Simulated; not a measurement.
# BN: the dielectric function

Qingsongite (BN) in the cubic space group F4̄3m, a = 3.615 Å. The program computed the response with r²SCAN, for independent particles, on a mesh of 16 × 16 × 16 k-points with the bands interpolated in between, with Gaussian lines of 0.17 eV full width.

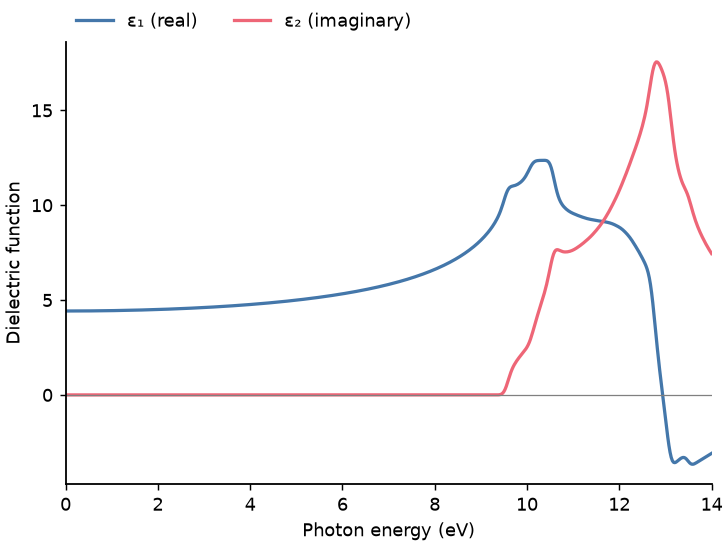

The curve of ε₁ starts from ε∞ = 4.42, which gives a refractive index of 2.10 for light well below the gap. ε₂ is largest at 12.8 eV, where it reaches 17.6. ε₁ turns negative at 12.9 eV. The smallest vertical gap is 9.56 eV; what little ε₂ shows below it comes from the line width.

Excitons are missing, so measured absorption is stronger near its onset. Local fields are left out too. The smallest gap of all, 5.00 eV, is indirect; the weak absorption that sets in there needs phonons and is missing here. r²SCAN as a rule gives too small gaps, so direct absorption probably starts at a higher energy in the real crystal.

Measured cost: 8.6 s on 4 threads of Arm Neoverse N1, shared host (SCF, optical response and bands, r2SCAN, BN, 2 atoms, k-mesh 11×11×11, cutoff 500 eV, dense mesh 16×16×16).
